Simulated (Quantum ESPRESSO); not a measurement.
# NaHO: band edges, effective masses and transport, part 4 of 5

How do electrons and holes move in NaHO? Find the band edges, their curvature and the transport coefficients against doping.

Quantum ESPRESSO 7.5; DFT PBEsol, scalar-relativistic, plane waves, GBRV ultrasoft pseudopotentials.

So far, gap on the ground-state mesh (eV): step 2 (a first look on a coarse mesh) 3.21; step 3 (relaxing the structure) 3.36. The relaxed cell has a = 3.757, c = 7.393 Å (conventional setting).

### Step 5. Bands over the whole zone

Transport needs the bands over the whole zone. They are solved at fixed density on 12×12×12 points, with empty bands.

File nscf.in:

```
&CONTROL
  verbosity = 'high'
  calculation = 'nscf'
  prefix      = 'x'
  outdir      = './tmp'
  pseudo_dir  = './pseudo'
/
&SYSTEM
  nbnd = 17
  ibrav       = 0
  nat         = 3
  ntyp        = 3
  ecutwfc     = 45.0
  ecutrho     = 270.0
  occupations = 'fixed'
/
&ELECTRONS
  diago_full_acc = .true.
  diago_thr_init = 1.0d-9
  conv_thr         = 1.0d-12
  mixing_beta      = 0.7
  electron_maxstep = 100
/
ATOMIC_SPECIES
 Na     22.9898  Na.upf
 H       1.0080  H.upf
 O      15.9990  O.upf
CELL_PARAMETERS angstrom
     1.878585721    1.084601972    2.464247079
    -1.878585721    1.084601972    2.464247079
     0.000000000   -2.169203944    2.464247079
ATOMIC_POSITIONS crystal
 Na     0.017085972   0.017085972   0.017085972
 H      0.614552942   0.614552942   0.614552942
 O      0.481566086   0.481566086   0.481566086
K_POINTS automatic
 12 12 12 0 0 0
```

Run with:

```
OMP_NUM_THREADS=1 mpirun -n 4 pw.x -nk 4 -in nscf.in > nscf.out
```

Log:

```text
[banner, memory and clock lines left out]
Program PWSCF v.7.5

     Atomic positions and unit cell read from directory:
     ./tmp/x.save/

     Message from routine setup:
     using ibrav=0 with symmetry is DISCOURAGED, use correct ibrav instead

     G-vector sticks info

     bravais-lattice index     =            0
     lattice parameter (alat)  =       6.2039  a.u.
     unit-cell volume          =     203.2982 (a.u.)^3
     number of atoms/cell      =            3
     number of atomic types    =            3
     number of electrons       =        16.00
     number of Kohn-Sham states=           17
     kinetic-energy cutoff     =      45.0000  Ry
     charge density cutoff     =     270.0000  Ry
     Exchange-correlation= SLA  PW   PSX  PSC
                           (   1   4  10   8   0   0   0)

     celldm(1)=   6.203934  celldm(2)=   0.000000  celldm(3)=   0.000000
     celldm(4)=   0.000000  celldm(5)=   0.000000  celldm(6)=   0.000000

     crystal axes: (cart. coord. in units of alat)
               a(1) = (   0.572220   0.330371   0.750613 )
               a(2) = (  -0.572220   0.330371   0.750613 )
               a(3) = (   0.000000  -0.660742   0.750613 )

     reciprocal axes: (cart. coord. in units 2 pi/alat)
               b(1) = (  0.873790  0.504483  0.444082 )
               b(2) = ( -0.873790  0.504483  0.444082 )
               b(3) = ( -0.000000 -1.008966  0.444082 )

     PseudoPot. # 1 for Na read from file:
     ./pseudo/Na.upf
     Pseudo is Ultrasoft, Zval =  9.0
     Using radial grid of  819 points,  5 beta functions with:
                l(1) =   0
                l(2) =   0
                l(3) =   1
                l(4) =   1
                l(5) =   2
     Q(r) pseudized with  8 coefficients,  rinner =    1.250   1.250   1.250
                                                       1.250   1.250

     PseudoPot. # 2 for H  read from file:
     ./pseudo/H.upf
     Pseudo is Ultrasoft, Zval =  1.0
     Using radial grid of  615 points,  2 beta functions with:
                l(1) =   0
                l(2) =   0
     Q(r) pseudized with  8 coefficients,  rinner =    0.700

     PseudoPot. # 3 for O  read from file:
     ./pseudo/O.upf
     Pseudo is Ultrasoft + core correction, Zval =  6.0
     Using radial grid of  737 points,  5 beta functions with:
                l(1) =   0
                l(2) =   0
                l(3) =   1
                l(4) =   1
                l(5) =   2
     Q(r) pseudized with  8 coefficients,  rinner =    0.900   0.900   0.900
                                                       0.900   0.900

     atomic species   valence    mass     pseudopotential
     Na                9.00    22.98980     Na( 1.00)
     H                 1.00     1.00800     H ( 1.00)
     O                 6.00    15.99900     O ( 1.00)

      6 Sym. Ops. (no inversion) found

   Cartesian axes

     site n.     atom                  positions (alat units)
         1        Na     tau(   1) = (   0.0000000  -0.0000000   0.0384748  )
         2        H      tau(   2) = (  -0.0000000   0.0000000   1.3838740  )
         3        O      tau(   3) = (   0.0000000   0.0000000   1.0844090  )

   Crystallographic axes

     site n.     atom                  positions (cryst. coord.)
         1        Na     tau(   1) = (  0.0170860  0.0170860  0.0170860  )
         2        H      tau(   2) = (  0.6145529  0.6145529  0.6145529  )
         3        O      tau(   3) = (  0.4815661  0.4815661  0.4815661  )

     number of k points=   189
                       cart. coord. in units 2pi/alat
        k(    1) = (   0.0000000   0.0000000   0.0000000), wk =   0.0011574
        k(    2) = (  -0.0000000  -0.0840805   0.0370068), wk =   0.0069444
        k(    3) = (  -0.0000000  -0.1681610   0.0740136), wk =   0.0069444
        k(    4) = (  -0.0000000  -0.2522416   0.1110204), wk =   0.0069444
        k(    5) = (  -0.0000000  -0.3363221   0.1480272), wk =   0.0069444
        k(    6) = (  -0.0000000  -0.4204026   0.1850340), wk =   0.0069444
        [...]

                       cryst. coord.
        k(    1) = (   0.0000000   0.0000000   0.0000000), wk =   0.0011574
        k(    2) = (   0.0000000   0.0000000   0.0833333), wk =   0.0069444
        k(    3) = (   0.0000000   0.0000000   0.1666667), wk =   0.0069444
        k(    4) = (   0.0000000   0.0000000   0.2500000), wk =   0.0069444
        k(    5) = (   0.0000000   0.0000000   0.3333333), wk =   0.0069444
        k(    6) = (   0.0000000   0.0000000   0.4166667), wk =   0.0069444
        [...]

     Dense  grid:    15211 G-vectors     FFT dimensions: (  36,  36,  36)

     Smooth grid:     8275 G-vectors     FFT dimensions: (  27,  27,  27)

     Dynamical RAM for                 wfc:       0.27 MB

     Dynamical RAM for     wfc (w. buffer):       0.27 MB

     Dynamical RAM for           str. fact:       0.70 MB

     Dynamical RAM for           local pot:       0.00 MB

     Dynamical RAM for          nlocal pot:       0.44 MB

     Dynamical RAM for                qrad:       2.83 MB

     Dynamical RAM for          rho,v,vnew:       1.76 MB

     Dynamical RAM for           G-vectors:       0.93 MB

     Dynamical RAM for          h,s,v(r/c):       0.05 MB

     Dynamical RAM for          <psi|beta>:       0.01 MB

     Dynamical RAM for                 psi:       0.54 MB

     Dynamical RAM for                hpsi:       0.54 MB

     Dynamical RAM for                spsi:       0.54 MB

     Dynamical RAM for      wfcinit/wfcrot:       0.54 MB

     Dynamical RAM for           addusdens:       6.38 MB

     Check: negative core charge=   -0.000003

     The potential is recalculated from file :
     ./tmp/x.save/charge-density

     Starting wfcs are   10 randomized atomic wfcs +    7 random wfcs

     Band Structure Calculation
     Davidson diagonalization with overlap

     Computing kpt #:     1  of    48 on this pool

     Computing kpt #:     2  of    48 on this pool

     Computing kpt #:     3  of    48 on this pool

     Computing kpt #:     4  of    48 on this pool

     Computing kpt #:     5  of    48 on this pool

     Computing kpt #:     6  of    48 on this pool

     Computing kpt #:     7  of    48 on this pool

     Computing kpt #:     8  of    48 on this pool

     Computing kpt #:     9  of    48 on this pool

     Computing kpt #:    10  of    48 on this pool

     Computing kpt #:    11  of    48 on this pool

     Computing kpt #:    12  of    48 on this pool

     Computing kpt #:    13  of    48 on this pool

     Computing kpt #:    14  of    48 on this pool

     Computing kpt #:    15  of    48 on this pool

     Computing kpt #:    16  of    48 on this pool

[...]
Computing kpt #:    41  of    48 on this pool

     Computing kpt #:    42  of    48 on this pool

     Computing kpt #:    43  of    48 on this pool

     Computing kpt #:    44  of    48 on this pool

     Computing kpt #:    45  of    48 on this pool

     Computing kpt #:    46  of    48 on this pool

     Computing kpt #:    47  of    48 on this pool

     Computing kpt #:    48  of    48 on this pool

     ethr =  1.00E-09,  avg # of iterations = 23.6

     End of band structure calculation

          k = 0.0000 0.0000 0.0000 (  1047 PWs)   bands (ev):

   -46.9025 -18.9725 -18.9725 -18.9560 -15.1820  -1.3260   1.9091   1.9091
     5.2661  15.0657  15.0657  15.4698  19.5330  20.5888  20.5888  23.0173
    23.0173

          k =-0.0000-0.0841 0.0370 (  1049 PWs)   bands (ev):

   -46.9021 -18.9830 -18.9723 -18.9578 -15.1545  -1.3776   1.7320   1.9018
     5.5287  14.3871  15.1530  15.9245  19.5927  20.2497  21.1070  22.9771
    23.3835

          k =-0.0000-0.1682 0.0740 (  1043 PWs)   bands (ev):

   -46.9010 -19.0134 -18.9718 -18.9603 -15.0795  -1.5279   1.3575   1.8820
     6.1557  13.4711  15.3882  16.3601  19.6566  19.7468  22.1936  23.1211
    24.0292

          k =-0.0000-0.2522 0.1110 (  1038 PWs)   bands (ev):

   -46.8996 -19.0545 -18.9712 -18.9628 -14.9768  -1.7532   0.9986   1.8552
     6.9071  12.6371  15.6850  16.6870  19.2277  20.0278  22.2846  24.3868
    24.5138

     [... levels at further points cut ...]
          k = 0.0000 0.0000-0.6661 (  1054 PWs)   bands (ev):

   -46.8904 -19.1035 -18.9972 -18.9972 -14.5510  -3.3236   1.2996   1.2996
     9.0934  12.2375  15.3248  15.3248  19.7421  19.8460  19.8460  20.3741
    28.2205

     highest occupied, lowest unoccupied level (ev):     1.9091    5.2661

     XML data file, pseudopotentials, collected wavefunctions
```

Wall time 4.1 s (4 MPI ranks of AMD EPYC 9R45 (Zen 5), shared host); peak memory 0.09 GiB.

Numbers from this step:

```yaml
gap_on_the_band_mesh: 3.357 eV
```

### Step 6. Bands along a path

Eigenvalues along a path through the zone show the dispersion between the points of the mesh.

A path through the symmetry points, for the eye.

bands.in, as its differences from nscf.in of step 5:

```diff
@@ -2,3 +2,3 @@
   verbosity = 'high'
-  calculation = 'nscf'
+  calculation = 'bands'
   prefix      = 'x'
@@ -35,3 +35,12 @@
  O      0.481566086   0.481566086   0.481566086
-K_POINTS automatic
- 12 12 12 0 0 0
+K_POINTS crystal
+ 59
+   0.000000000  0.000000000  0.000000000 1
+   0.062500000  0.062500000  0.062500000 1
+   0.125000000  0.125000000  0.125000000 1
+   0.187500000  0.187500000  0.187500000 1
+   0.250000000  0.250000000  0.250000000 1
+   0.312500000  0.312500000  0.312500000 1
+   0.375000000  0.375000000  0.375000000 1
+   0.437500000  0.437500000  0.437500000 1
+      [... 51 more points cut here ...]
```

Run with:

```
OMP_NUM_THREADS=1 mpirun -n 4 pw.x -nk 4 -in bands.in > bands.out
```

Log:

```text
[banner, memory and clock lines left out]
Program PWSCF v.7.5

     Atomic positions and unit cell read from directory:
     ./tmp/x.save/

     Message from routine setup:
     using ibrav=0 with symmetry is DISCOURAGED, use correct ibrav instead

     G-vector sticks info

     bravais-lattice index     =            0
     lattice parameter (alat)  =       6.2039  a.u.
     unit-cell volume          =     203.2982 (a.u.)^3
     number of atoms/cell      =            3
     number of atomic types    =            3
     number of electrons       =        16.00
     number of Kohn-Sham states=           17
     kinetic-energy cutoff     =      45.0000  Ry
     charge density cutoff     =     270.0000  Ry
     Exchange-correlation= SLA  PW   PSX  PSC
                           (   1   4  10   8   0   0   0)

     celldm(1)=   6.203934  celldm(2)=   0.000000  celldm(3)=   0.000000
     celldm(4)=   0.000000  celldm(5)=   0.000000  celldm(6)=   0.000000

     crystal axes: (cart. coord. in units of alat)
               a(1) = (   0.572220   0.330371   0.750613 )
               a(2) = (  -0.572220   0.330371   0.750613 )
               a(3) = (   0.000000  -0.660742   0.750613 )

     reciprocal axes: (cart. coord. in units 2 pi/alat)
               b(1) = (  0.873790  0.504483  0.444082 )
               b(2) = ( -0.873790  0.504483  0.444082 )
               b(3) = ( -0.000000 -1.008966  0.444082 )

     PseudoPot. # 1 for Na read from file:
     ./pseudo/Na.upf
     Pseudo is Ultrasoft, Zval =  9.0
     Using radial grid of  819 points,  5 beta functions with:
                l(1) =   0
                l(2) =   0
                l(3) =   1
                l(4) =   1
                l(5) =   2
     Q(r) pseudized with  8 coefficients,  rinner =    1.250   1.250   1.250
                                                       1.250   1.250

     PseudoPot. # 2 for H  read from file:
     ./pseudo/H.upf
     Pseudo is Ultrasoft, Zval =  1.0
     Using radial grid of  615 points,  2 beta functions with:
                l(1) =   0
                l(2) =   0
     Q(r) pseudized with  8 coefficients,  rinner =    0.700

     PseudoPot. # 3 for O  read from file:
     ./pseudo/O.upf
     Pseudo is Ultrasoft + core correction, Zval =  6.0
     Using radial grid of  737 points,  5 beta functions with:
                l(1) =   0
                l(2) =   0
                l(3) =   1
                l(4) =   1
                l(5) =   2
     Q(r) pseudized with  8 coefficients,  rinner =    0.900   0.900   0.900
                                                       0.900   0.900

     atomic species   valence    mass     pseudopotential
     Na                9.00    22.98980     Na( 1.00)
     H                 1.00     1.00800     H ( 1.00)
     O                 6.00    15.99900     O ( 1.00)

      6 Sym. Ops. (no inversion) found

   Cartesian axes

     site n.     atom                  positions (alat units)
         1        Na     tau(   1) = (   0.0000000  -0.0000000   0.0384748  )
         2        H      tau(   2) = (  -0.0000000   0.0000000   1.3838740  )
         3        O      tau(   3) = (   0.0000000   0.0000000   1.0844090  )

   Crystallographic axes

     site n.     atom                  positions (cryst. coord.)
         1        Na     tau(   1) = (  0.0170860  0.0170860  0.0170860  )
         2        H      tau(   2) = (  0.6145529  0.6145529  0.6145529  )
         3        O      tau(   3) = (  0.4815661  0.4815661  0.4815661  )

     number of k points=    59
                       cart. coord. in units 2pi/alat
        k(    1) = (   0.0000000   0.0000000   0.0000000), wk =   0.0338983
        k(    2) = (  -0.0000000   0.0000000   0.0832653), wk =   0.0338983
        k(    3) = (  -0.0000000   0.0000000   0.1665306), wk =   0.0338983
        k(    4) = (  -0.0000000   0.0000000   0.2497959), wk =   0.0338983
        k(    5) = (  -0.0000000   0.0000000   0.3330612), wk =   0.0338983
        k(    6) = (  -0.0000000   0.0000000   0.4163265), wk =   0.0338983
        [...]

                       cryst. coord.
        k(    1) = (   0.0000000   0.0000000   0.0000000), wk =   0.0338983
        k(    2) = (   0.0625000   0.0625000   0.0625000), wk =   0.0338983
        k(    3) = (   0.1250000   0.1250000   0.1250000), wk =   0.0338983
        k(    4) = (   0.1875000   0.1875000   0.1875000), wk =   0.0338983
        k(    5) = (   0.2500000   0.2500000   0.2500000), wk =   0.0338983
        k(    6) = (   0.3125000   0.3125000   0.3125000), wk =   0.0338983
        [...]

     Dense  grid:    15211 G-vectors     FFT dimensions: (  36,  36,  36)

     Smooth grid:     8275 G-vectors     FFT dimensions: (  27,  27,  27)

     Dynamical RAM for                 wfc:       0.27 MB

     Dynamical RAM for     wfc (w. buffer):       0.27 MB

     Dynamical RAM for           str. fact:       0.70 MB

     Dynamical RAM for           local pot:       0.00 MB

     Dynamical RAM for          nlocal pot:       0.44 MB

     Dynamical RAM for                qrad:       2.83 MB

     Dynamical RAM for          rho,v,vnew:       1.76 MB

     Dynamical RAM for           G-vectors:       0.93 MB

     Dynamical RAM for          h,s,v(r/c):       0.05 MB

     Dynamical RAM for          <psi|beta>:       0.01 MB

     Dynamical RAM for                 psi:       0.54 MB

     Dynamical RAM for                hpsi:       0.54 MB

     Dynamical RAM for                spsi:       0.54 MB

     Dynamical RAM for      wfcinit/wfcrot:       0.54 MB

     Dynamical RAM for           addusdens:       6.38 MB

     Check: negative core charge=   -0.000003

     The potential is recalculated from file :
     ./tmp/x.save/charge-density

     Starting wfcs are   10 randomized atomic wfcs +    7 random wfcs

     Band Structure Calculation
     Davidson diagonalization with overlap

     Computing kpt #:     1  of    15 on this pool

     Computing kpt #:     2  of    15 on this pool

     Computing kpt #:     3  of    15 on this pool

     Computing kpt #:     4  of    15 on this pool

     Computing kpt #:     5  of    15 on this pool

     Computing kpt #:     6  of    15 on this pool

     Computing kpt #:     7  of    15 on this pool

     Computing kpt #:     8  of    15 on this pool

     Computing kpt #:     9  of    15 on this pool

     Computing kpt #:    10  of    15 on this pool

     Computing kpt #:    11  of    15 on this pool

     Computing kpt #:    12  of    15 on this pool

     Computing kpt #:    13  of    15 on this pool

     Computing kpt #:    14  of    15 on this pool

     Computing kpt #:    15  of    15 on this pool

     ethr =  1.00E-09,  avg # of iterations = 24.8

     End of band structure calculation

          k = 0.0000 0.0000 0.0000 (  1047 PWs)   bands (ev):

   -46.9025 -18.9725 -18.9725 -18.9560 -15.1820  -1.3260   1.9091   1.9091
     5.2661  15.0657  15.0657  15.4698  19.5330  20.5888  20.5888  23.0173
    23.0173

          k =-0.0000 0.0000 0.0833 (  1036 PWs)   bands (ev):

   -46.9020 -18.9734 -18.9734 -18.9625 -15.1581  -1.4329   1.8835   1.8835
     5.4648  14.9661  15.1581  15.1581  20.0354  20.1944  20.1944  23.4032
    23.4032

          k =-0.0000 0.0000 0.1665 (  1048 PWs)   bands (ev):

   -46.9007 -18.9807 -18.9762 -18.9762 -15.0902  -1.7133   1.8117   1.8117
     6.0121  13.9563  15.4045  15.4045  19.4757  19.4757  20.9226  24.1068
    24.1068

          k =-0.0000 0.0000 0.2498 (  1054 PWs)   bands (ev):

   -46.8987 -19.0066 -18.9802 -18.9802 -14.9886  -2.0836   1.7075   1.7075
     6.7953  12.9464  15.6981  15.6981  18.8888  18.8888  21.3771  24.6387
    24.7682

     [... levels at further points cut ...]
          k = 0.0000 0.0000 0.0000 (  1047 PWs)   bands (ev):

   -46.9025 -18.9725 -18.9725 -18.9560 -15.1820  -1.3260   1.9091   1.9091
     5.2661  15.0657  15.0657  15.4698  19.5330  20.5888  20.5888  23.0173
    23.0173

     XML data file, pseudopotentials, collected wavefunctions
```

The job ended after 2.3 s (4 MPI ranks; peak memory 0.09 GiB; 8.1 s of CPU time).

The electronic bands at the labelled points (eV, zero at the Fermi or highest occupied level of the dense run; v1 is the highest filled band, c1 the lowest empty one):

```csv
point,v3,v2,v1,c1
Γ,-3.23,0.00,0.00,3.36
T,-5.23,-0.61,-0.61,7.18
H2,-4.68,-0.97,-0.83,8.27
jump to H0,-4.68,-0.97,-0.83,8.27
L,-4.16,-1.35,-0.11,6.43
Γ,-3.23,0.00,0.00,3.36
S0,-4.43,-1.11,-0.61,7.91
jump to S2,-4.43,-1.11,-0.61,7.91
F,-4.56,-0.84,-0.67,7.99
Γ,-3.23,0.00,0.00,3.36
```

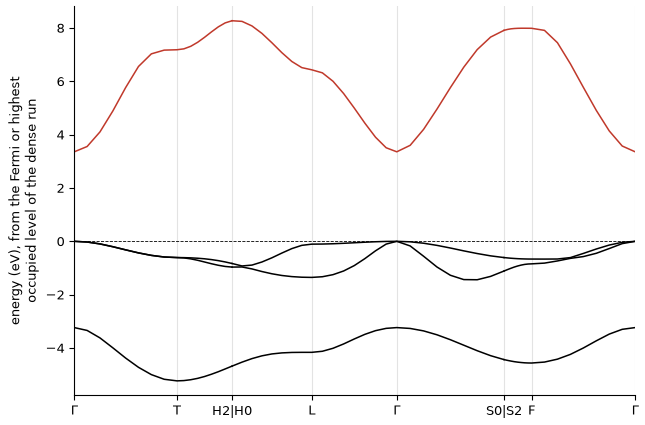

Electronic bands along the path; lines of filled and empty bands in two colours.

The path shows a direct gap of 3.36 eV (valence top at Γ, conduction bottom at Γ).

(Continued in part 5 of 5.)

[Launcher and loader lines and one remark on files are left out of these logs.]

[Logs are printed without paths, hosts, clocks, repeated set-up lines and the standing remarks that a program may print on its own settings, such as how far it seeks lower states.]

[Hosts, paths, dates, database ids (printed as entryN), source tags and the programs' standing remarks are cut or masked in the printed files.]
